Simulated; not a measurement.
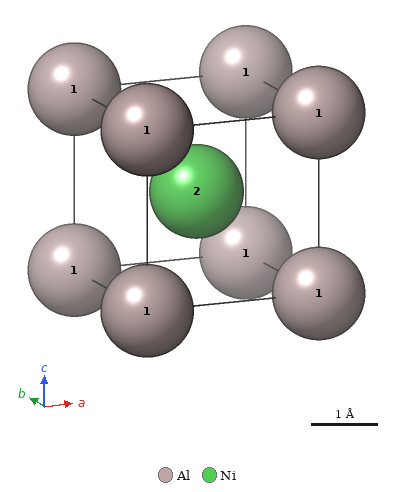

Figure 1. The structure (spheres-only view of the cell of the calculation, seen slightly off an axis; atoms are numbered from 1 in the order of the input). An atom can appear more than once, as a periodic image.

**Run report: AlNi, phonon calculation**

- system: AlNi (Pm-3m, 2 atoms in the cell)
- method: DFT LDA, scalar-relativistic, plane waves, PAW, no spin polarisation

The structure derives from a Materials Project entry. It belongs to a series of runs on one base structure; here: phonon dispersion, density of states and thermodynamics. Figures and captions count atoms from 1; the log counts them from 0 in places.

### The input
```yaml
crystal:
  lattice:
    - [2.0034525913, -2.0034512374, 0.0]
    - [2.0034525913, 2.0034512374, 0.0]
    - [0.0, 0.0, 2.8333467549]
  atoms:
    - { symbol: Al, position: [0.0, 0.0, 0.0] }
    - { symbol: Ni, position: [0.5, 0.5, 0.5] }
basis:
  ecutwfc: 420
kpoints:
  mp_grid: { grid: [16, 16, 16] }
hamiltonian:
  xc: lda
scf:
  occupations: { method: fermi_dirac, width: 0.15 }
output:
  eigenvalues: true
phonons:
  method: dfpt
  eigenvectors: true
  qmesh: [4, 4, 4]
  temperatures: { t_max: 1000, t_step: 100 }
  qpath:
    path:
      - [[0.0, 0.0, 0.0], [0.0, 0.49999777, 0.0], [0.49999777, 0.49999811, 0.0], [0.0, 0.0, 0.0], [0.49999777, 0.49999811, 0.50000446], [0.0, 0.49999777, 0.0]]
      - [[0.49999777, 0.49999811, 0.50000446], [0.49999777, 0.49999811, 0.0]]
    npoints: 8
```

Run as:
```bash
dft run input.yaml --threads 2 --pin off --max-ram 6144MiB --backend cpu --events-out ev --progress --plain --runs-dir out
```

### Output
```
Warning: crystal.lattice, of which some number shows no typed digit to judge by, misses the space group found at crystal.symmetry.tolerance 1.0e-5 by more than rounding, which is why this is a warning: the operation that it misses by the most changes a squared length by the fraction 1.35e-6, and from 1e-6 on that is taken for a strain and not for rounding. The run uses the lattice that is a stretch of the typed one, with no rotation, onto the one that keeps every operation to a double's rounding (on a very oblique basis the stretch itself rounds by more); the deck's lattice vector that moved farthest moved by 9.57e-7 Å. To run the lattice as typed, set crystal.symmetry.tolerance under 1.35e-6, the least fraction by which an operation that the lattice misses changes a squared length (the same key also sets how far an atom may lie from its image, so lowering it can lose operations that the atoms keep only within it), or set crystal.symmetry.detect: false (a key that needs symmetry detection or time reversal refuses this as the deck is read). crystal.lattice made exact, in Å and degrees: [[2.0034519143501144, -2.0034519143501144, 0.0], [2.0034519143501144, 2.0034519143501144, 0.0], [0.0, 0.0, 2.8333467549]]. Pasted over the deck's crystal.lattice, beside positions in fractional coordinates, it runs the same cell (given as lengths and angles, that cell in the form's own orientation, a rigid turn of the misfit's size from the one run here, for which a checkpoint.post_process_only pass over this run's state can be refused: where this run relaxes nothing, give such a pass this deck's own crystal.lattice, as typed; behind a relaxation, as crystal.lattice, the state's own cell, identity.cell in its checkpoint.json), and a matrix so pasted ends this notice, except on a very skew basis of the lattice, where the rounding of the pasted numbers themselves can read as a misfit: the cell is then moved again, and that move is told again. The lattice as run is in this notice's lattice.as_run_ang field (Run.prep()["deck_notices"] in Python, the deck_notice line of an events file, deck_notices of dft run --dry-run=json, or deck_notices in record.json in the deck's checkpoint.write directory).
Warning: 32 symmetry operations that the atoms keep within the bar at which the run's group was sought (crystal.symmetry.tolerance 1.0e-5, or twice it) were not taken beside the 16 unitary ones that the detection took (of a slab, those that keep its plane). If the more symmetric cell is meant, write the vectors of crystal.lattice to more decimals, or, with the positions in fractional coordinates, give it by lengths and angles (which lays the cell in the standard orientation, to which the deck's other Cartesian keys then refer), with the lengths that are meant to be equal typed equal, the angles likewise, and each angle that the symmetry fixes typed at its exact value (of a frozen-density pass: in the run whose state it reads). The detection then takes those 32 too, where the atoms keep them as a group. The lattice (crystal.lattice as typed, or as saved on a frozen-density pass laid at its state's geometry) misses each of them by more than the tolerance, the farthest off changing a squared length by the fraction 2.7e-5. The run does not impose them: its cell is that one, or, where this deck is also told that its lattice was moved onto its group, that cell laid onto the operations that were taken. If the cell is strained on purpose, what lies past the tolerance is rightly left out.
Engine: dft, x86_64-unknown-linux-gnu
Pseudopotentials: kind: paw
Pseudopotential: Al, paw, valence charge 3, recommended cutoff 420 eV (normal), Al.paw
Pseudopotential: Ni, paw, valence charge 18, recommended cutoff 420 eV (normal), Ni.paw
Functional definition: SPW92
  exchange = slater_x
  correlation = pw_c
Crystal: 2 atoms, lattice volume = 22.745 Å³
Basis set: ecut = 420 eV, 461 PW (Γ), exchange–correlation on 40×40×40 points (8 copies of the dense FFT grid, shifted against one another)
Bands: 15, of which v1, the nominal top of the filled ones, is band 11 counted from 1 (10 counted from 0)
Symmetry: 16 space group operations
k-points: 405 of 4096
Non-local potential: Al, projectors of the file, l = 0: 2, l = 1: 2, l = 2: 1
Non-local potential: Ni, projectors of the file, l = 0: 3, l = 1: 2, l = 2: 3, l = 3: 1
PAW form: soft (Blöchl's): semilocal exchange-correlation on the pseudo side does not see the compensation charge
PAW frozen core: Al, regenerated for the run's functional, and the local potential with it (the file was generated under x = pbe(κ = 0.804, μ = 0.2195149727645171), c = pbe(β = 0.06672455060314922))
PAW frozen core: Ni, regenerated for the run's functional, and the local potential with it (the file was generated under x = pbe(κ = 0.804, μ = 0.2195149727645171), c = pbe(β = 0.06672455060314922))
PAW one-centre angular grid: Al, 110 points (default); XC on 64 Gauss nodes
PAW one-centre angular grid: Ni, 590 points (default); XC on 64 Gauss nodes
Initial density: superposition of atomic densities (neutral atoms: chi_scale 0, normalization atom), corrected by the library's trained network
Initial wavefunctions: pseudopotential atomic-orbital guess
Functional: x = slater, c = lda
SCF iter   1: F=—  HF=-6287.698087 eV  |F-HF|=—  |Δ(HF+E_count)|=         —  Δρ=1.71e-2  dr2=3.01e-2  ethr=1.77e-3  ⟨swp⟩=4.4  Hψ=27390  notcnv=0
preconditioner: auto → none  [metal: Δε(μ)=0.021 eV  Ē_g=10.033 eV  σ=0.150 eV  W_gap=0.03  n_scr=6 (ndim 8)  ℏωp=28.1 eV  f_vac=0.000  D(μ)=0.81/eV (n_scr^D=6)  sad-step TF]
SCF iter   2: F=—  HF=-6287.693336 eV  |F-HF|=—  |Δ(HF+E_count)|=   4.75e-3  Δρ=4.65e-3  dr2=1.97e-3  ethr=1.43e-4  ⟨swp⟩=2.0  Hψ=10568  notcnv=0  defer=1
SCF iter   3: F=—  HF=-6287.693084 eV  |F-HF|=—  |Δ(HF+E_count)|=   2.52e-4  Δρ=9.88e-4  dr2=8.75e-5  ethr=9.38e-6  ⟨swp⟩=1.0  Hψ=6134  notcnv=0  defer=2
SCF iter   4: F=—  HF=-6287.693062 eV  |F-HF|=—  |Δ(HF+E_count)|=   2.19e-5  Δρ=1.11e-4  dr2=2.19e-6  ethr=4.17e-7  ⟨swp⟩=1.2  Hψ=6149  notcnv=0  defer=2
SCF iter   5: F=—  HF=-6287.693072 eV  |F-HF|=—  |Δ(HF+E_count)|=   9.95e-6  Δρ=8.24e-6  dr2=9.64e-9  ethr=1.04e-8  ⟨swp⟩=2.2  Hψ=8391  notcnv=0  defer=2
SCF iter   6: F=—  HF=-6287.693072 eV  |F-HF|=—  |Δ(HF+E_count)|=   1.02e-9  Δρ=8.84e-7  dr2=9.36e-11  ethr=4.59e-11  ⟨swp⟩=2.3  Hψ=8869  notcnv=0  defer=2
SCF iter   7: F=-6287.693072 eV  HF=-6287.693072 eV  |F-HF|=0.00e0  |Δ(HF+E_count)|=  9.09e-12  Δρ=4.51e-8  dr2=1.15e-13  ethr=1.00e-12  ⟨swp⟩=5.3  Hψ=25097  notcnv=0
SCF 1 converged in 7 iterations: F = -6287.693072 eV  dr2 = 1.15e-13
  greatest PAW one-centre occupation: 1.002 electrons in one spin orbital (limit 2), on the Ni atom at site 1 (counted from 0), in its partial waves of l = 1
phonons: the bands overlap, so this run is a metal and interpolates without the dipole-dipole term. If the crystal is really an insulator or semiconductor, its LO-TO splitting is missing
NSCF: frozen V_eff on 405 k-points
WARN: eigensolver did not converge in 2 slots of this pass, the one above among them; of largest residual over every band (k=80): 1 band(s) unlocked (lowest unlocked band 14, counted from 0; max residual 1.15e-1 eV among the unlocked bands, 1.15e-1 eV over every band); of lowest unlocked band (k=80): band 14
NSCF: frozen V_eff on 657 k-points
DFPT response loops at q = (0, 0, 0) (fractional): preconditioner auto → Kerker (q_TF=auto, 2.692 Å⁻¹) (partly filled bands, converged f_vac=0.000); β = 1.00, the filter's whole step (`scf.mixing.beta` (0.50) is not read by the response loops under this deck's `scf.mixing.preconditioner`; to damp them name `kerker` or `kerker_dos`, under which they read `scf.mixing.beta`, and type it under 1.00, their step now; both keys bind the ground state too); Broyden in place of MSR1
NSCF: frozen V_eff on 2336 k-points
DFPT response loops at q = (0, 0, 0.25) (fractional): mixed as the last ones told, above
NSCF: frozen V_eff on 1314 k-points
DFPT response loops at q = (0, 0, -0.5) (fractional): mixed as the last ones told, above
NSCF: frozen V_eff on 4608 k-points
DFPT response loops at q = (0, 0.25, 0) (fractional): mixed as the last ones told, above
NSCF: frozen V_eff on 8192 k-points
DFPT response loops at q = (0, 0.25, 0.25) (fractional): mixed as the last ones told, above
NSCF: frozen V_eff on 4608 k-points
DFPT response loops at q = (0, 0.25, -0.5) (fractional): mixed as the last ones told, above
NSCF: frozen V_eff on 2340 k-points
DFPT response loops at q = (0, -0.5, 0) (fractional): mixed as the last ones told, above
NSCF: frozen V_eff on 4160 k-points
DFPT response loops at q = (0, -0.5, 0.25) (fractional): mixed as the last ones told, above
NSCF: frozen V_eff on 2340 k-points
DFPT response loops at q = (0, -0.5, -0.5) (fractional): mixed as the last ones told, above
NSCF: frozen V_eff on 2448 k-points
DFPT response loops at q = (0.25, 0.25, 0) (fractional): mixed as the last ones told, above
NSCF: frozen V_eff on 4352 k-points
DFPT response loops at q = (0.25, 0.25, 0.25) (fractional): mixed as the last ones told, above
NSCF: frozen V_eff on 2448 k-points
DFPT response loops at q = (0.25, 0.25, -0.5) (fractional): mixed as the last ones told, above
NSCF: frozen V_eff on 4608 k-points
DFPT response loops at q = (0.25, -0.5, 0) (fractional): mixed as the last ones told, above
NSCF: frozen V_eff on 8192 k-points
DFPT response loops at q = (0.25, -0.5, 0.25) (fractional): mixed as the last ones told, above
NSCF: frozen V_eff on 4608 k-points
DFPT response loops at q = (0.25, -0.5, -0.5) (fractional): mixed as the last ones told, above
NSCF: frozen V_eff on 1314 k-points
DFPT response loops at q = (-0.5, -0.5, 0) (fractional): mixed as the last ones told, above
NSCF: frozen V_eff on 2336 k-points
DFPT response loops at q = (-0.5, -0.5, 0.25) (fractional): mixed as the last ones told, above
NSCF: frozen V_eff on 1314 k-points
DFPT response loops at q = (-0.5, -0.5, -0.5) (fractional): mixed as the last ones told, above
SCF converged after 7 iterations
Free energy (F): -6287.693072 eV
Harris-Foulkes:  -6287.693072 eV  (|F-HF|=0.00e0)
Internal energy: -6287.633463 eV  (E = F + TS)
E sigma→0 (E₀):  -6287.663268 eV
Entropy (-TS):   -0.059609 eV (-29.804 meV/atom)
Fermi energy:    14.543264 eV
--- Per-component energies (eV) ---
  E_band       = -324.406429
  E_kinetic    = 313.834582
  E_local      = -4380.158537  (includes V_loc(G=0)·N_el)
  E_nonlocal   = 651.220126
  E_hartree    = 1883.930229
  E_xc         = -126.580256
  E_vxc        = -142.237426  (∫ρ·V_xc dr)
  E_paw        = -2009.379969  (= ΣΔE_a)
  E_vpaw       = -534.926053  (= ΣTr[D̂ρ^β])
  E_aug_tail   = 0.000419  (compensation charges beyond the density's cutoff)
  E_ewald      = -2620.989895
  E_core_change = 0.489837  (= ΣΔE_core)
  E_smearing   = -0.059609  (= −TS)
  E_closure    = 0.000000  (closes the sum)
  Σ components = -6287.693072   (vs F -6287.693072, Δ=0.00e0)
--- Band table (eV; the first three rows and the last of 405) ---
  k-point 0: bands = ["-88.1017", "-48.9330", "-48.9330", "-48.9330", "3.0363", "11.0123", "11.0123", "12.8502", "12.8502", "12.8503", "20.1862", "20.1867", "20.1867", "22.8560", "22.8562"]
  k-point 1: bands = ["-88.1016", "-48.9341", "-48.9329", "-48.9329", "3.1109", "11.0089", "11.0305", "12.8163", "12.8163", "12.8540", "19.3816", "20.2851", "20.2851", "22.8569", "23.5895"]
  k-point 2: bands = ["-88.1014", "-48.9372", "-48.9326", "-48.9326", "3.3337", "10.9848", "11.0827", "12.7227", "12.7227", "12.8645", "17.9726", "20.5725", "20.5725", "22.8590", "24.7563"]
  k-point 404: bands = ["-88.0960", "-48.9568", "-48.9568", "-48.9568", "10.1534", "10.1534", "10.1534", "13.4511", "13.4512", "16.4696", "16.4696", "16.4696", "18.5537", "19.2404", "19.2404"]
--- Phonons (Γ-DFPT): 4 representative perturbations + reference (Σ response iterations 12) ---
  ASR residual: 3.425e-4 → 0.000e0 eV/Å²; symmetrization residual: 1.455e-6 eV/Å²
  ASR residual per site (eV/Å²): 8.10e-6 3.42e-4
  Γ frequencies (cm⁻¹): 0.00 0.00 0.00 307.20 307.20 307.20
--- Phonons (arbitrary-q DFPT): 18 irreducible q on the 4×4×4 mesh ---
  q = [0.0000, 0.0000, 0.0000] (star 1, of the zone-centre solve; hermiticity 4.54e-7, symmetrization 3.15e-13): -0.00 0.00 0.00 307.20 307.20 307.20
  q = [0.0000, 0.0000, 0.2500] (star 2, 4 solved perturbations in 3776 linear systems a pass and spin channel, the states on 1168 of 4096 k-point pairs; hermiticity 2.23e-7, symmetrization 7.50e-13): 123.12 123.12 149.69 292.80 292.80 342.97
  q = [0.0000, 0.0000, -0.5000] (star 1, 4 solved perturbations in 2124 linear systems a pass and spin channel, the states on 657 of 4096 k-point pairs; hermiticity 2.18e-9, symmetrization 1.34e-9): 175.86 175.86 210.98 273.66 273.66 384.28
  q = [0.0000, 0.2500, 0.0000] (star 4, 4 solved perturbations in 7200 linear systems a pass and spin channel, the states on 2304 of 4096 k-point pairs; hermiticity 3.14e-7, symmetrization 4.79e-13): 123.12 123.12 149.70 292.80 292.80 342.97
  q = [0.0000, 0.2500, 0.2500] (star 8, 4 solved perturbations in 12800 linear systems a pass and spin channel, the states on 4096 of 4096 k-point pairs; hermiticity 8.05e-8, symmetrization 1.75e-13): 82.74 158.47 180.25 282.08 333.06 338.17
  q = [0.0000, 0.2500, -0.5000] (star 4, 4 solved perturbations in 7200 linear systems a pass and spin channel, the states on 2304 of 4096 k-point pairs; hermiticity 3.99e-7, symmetrization 2.03e-7): 141.07 164.97 189.09 269.36 330.73 377.90
  q = [0.0000, -0.5000, 0.0000] (star 2, 4 solved perturbations in 3798 linear systems a pass and spin channel, the states on 1170 of 4096 k-point pairs; hermiticity 2.01e-7, symmetrization 9.86e-8): 175.86 175.86 210.99 273.66 273.66 384.29
  q = [0.0000, -0.5000, 0.2500] (star 4, 4 solved perturbations in 6752 linear systems a pass and spin channel, the states on 2080 of 4096 k-point pairs; hermiticity 1.41e-7, symmetrization 7.07e-8): 141.07 164.98 189.09 269.36 330.72 377.91
  q = [0.0000, -0.5000, -0.5000] (star 2, 4 solved perturbations in 3798 linear systems a pass and spin channel, the states on 1170 of 4096 k-point pairs; hermiticity 2.63e-8, symmetrization 8.79e-11): 133.45 133.45 199.75 265.28 367.85 367.85
  q = [0.2500, 0.2500, 0.0000] (star 4, 6 solved perturbations on 1224 of 4096 k-point pairs; hermiticity 2.83e-7, symmetrization 4.01e-13): 82.75 158.47 180.25 282.08 333.07 338.17
  q = [0.2500, 0.2500, 0.2500] (star 8, 6 solved perturbations on 2176 of 4096 k-point pairs; hermiticity 1.49e-7, symmetrization 2.10e-13): 121.82 121.83 184.16 326.98 326.98 331.94
  q = [0.2500, 0.2500, -0.5000] (star 4, 6 solved perturbations on 1224 of 4096 k-point pairs; hermiticity 2.65e-7, symmetrization 1.38e-7): 151.82 152.78 154.85 313.83 326.93 370.10
  q = [0.2500, -0.5000, 0.0000] (star 4, 4 solved perturbations in 7200 linear systems a pass and spin channel, the states on 2304 of 4096 k-point pairs; hermiticity 1.42e-7, symmetrization 4.64e-10): 141.08 164.98 189.09 269.36 330.73 377.91
  q = [0.2500, -0.5000, 0.2500] (star 8, 4 solved perturbations in 12800 linear systems a pass and spin channel, the states on 4096 of 4096 k-point pairs; hermiticity 2.25e-7, symmetrization 7.55e-8): 151.82 152.79 154.85 313.82 326.93 370.10
  q = [0.2500, -0.5000, -0.5000] (star 4, 4 solved perturbations in 7200 linear systems a pass and spin channel, the states on 2304 of 4096 k-point pairs; hermiticity 7.90e-8, symmetrization 3.38e-8): 151.23 151.23 166.79 309.44 360.46 360.47
  q = [-0.5000, -0.5000, 0.0000] (star 1, 4 solved perturbations in 2124 linear systems a pass and spin channel, the states on 657 of 4096 k-point pairs; hermiticity 1.83e-7, symmetrization 8.16e-12): 133.46 133.46 199.75 265.28 367.85 367.85
  q = [-0.5000, -0.5000, 0.2500] (star 2, 4 solved perturbations in 3776 linear systems a pass and spin channel, the states on 1168 of 4096 k-point pairs; hermiticity 1.95e-7, symmetrization 9.42e-8): 151.24 151.24 166.78 309.44 360.47 360.47
  q = [-0.5000, -0.5000, -0.5000] (star 1, 4 solved perturbations in 2124 linear systems a pass and spin channel, the states on 657 of 4096 k-point pairs; hermiticity 1.14e-10, symmetrization 8.81e-11): 173.19 173.20 173.20 349.93 349.94 349.94
  sum rule: each row above includes the acoustic sum rule's correction from the zone centre's row sums; it moved no ω² by more than (1.26 cm⁻¹)²
  mesh force constants: q→R imaginary residual 1.73e-18; ASR residual 3.425e-4 → 0.000e0 eV/Å²; symmetrization residual 4.441e-15 eV/Å²
  interpolated dispersion: 50 rows × 6 modes
  density of states and harmonic sums: on the 24×24×24 q-mesh, interpolated from the force constants of a 4×4×4 supercell (no non-analytic term)
  largest difference from the sums on the solved wave vectors: F 1.10e-2 eV, S 1.50e-5 and C_V 4.02e-6 eV/K
  zero-point energy: 0.088702 eV/cell   skipped modes (ω ≤ 0): 3   left out of the sums: 3.62e-5 of the cell's modes: C_V's classical limit lies that fraction below 3 k_B per atom; for a crystal, a wire or a layer, F and S can be off by more, and a phonons.interpolated_qmesh denser along its periods is the remedy for the sampling
```

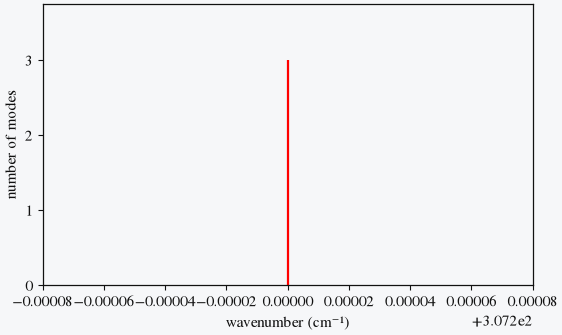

Figure 2. Optical phonons at the zone centre (no LO–TO term); neighbouring modes closer than 3 cm⁻¹ are counted in one stick. 3 modes from 307 to 307 cm⁻¹, none imaginary.

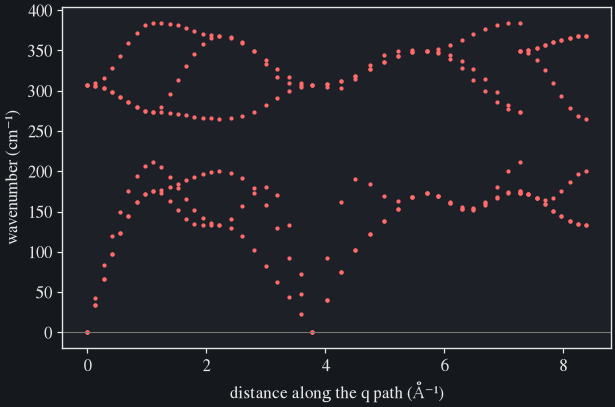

Figure 3. Phonon frequencies along the path of the input (imaginary ones negative). The highest is 384 cm⁻¹; no branch is clearly imaginary on this path.

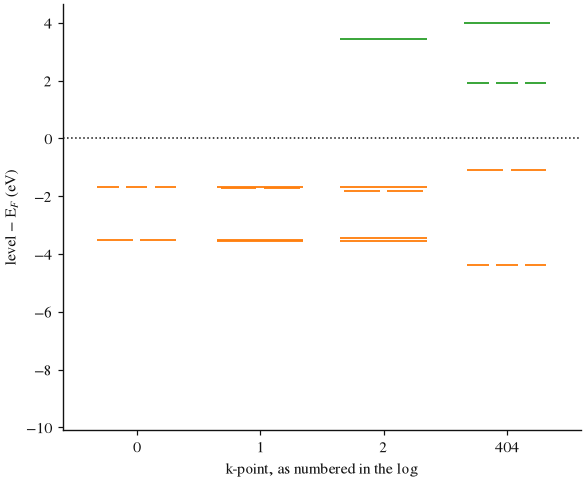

Figure 4. Kohn–Sham levels near the Fermi level (dotted) at the few k-points that the log prints; levels within 0.02 eV of each other stand side by side. The system is metallic on the full mesh.

### Results in brief

```tsv
quantity	value
outcome	converged
space group (tolerance 0.01 Å)	Pm-3m (221)
electrons treated	21
free energy	−6287.6931 eV
Fermi energy	14.543 eV
gap on the k-point mesh	none (metallic)
hardware	2 threads of Intel Xeon @ 2.50GHz (Skylake/Cascade Lake), 32 GiB of memory available, shared host
wall time	26 min (CPU time 52 min)
peak memory	3.7 GiB
```

### Notes

Results for this metal are sensitive to the k-point mesh. The program warns: the eigensolver left some states unconverged; near-symmetries of the structure were not used; the structure was made exactly symmetric. The run has no spin polarisation, so a magnetic state may lie lower.
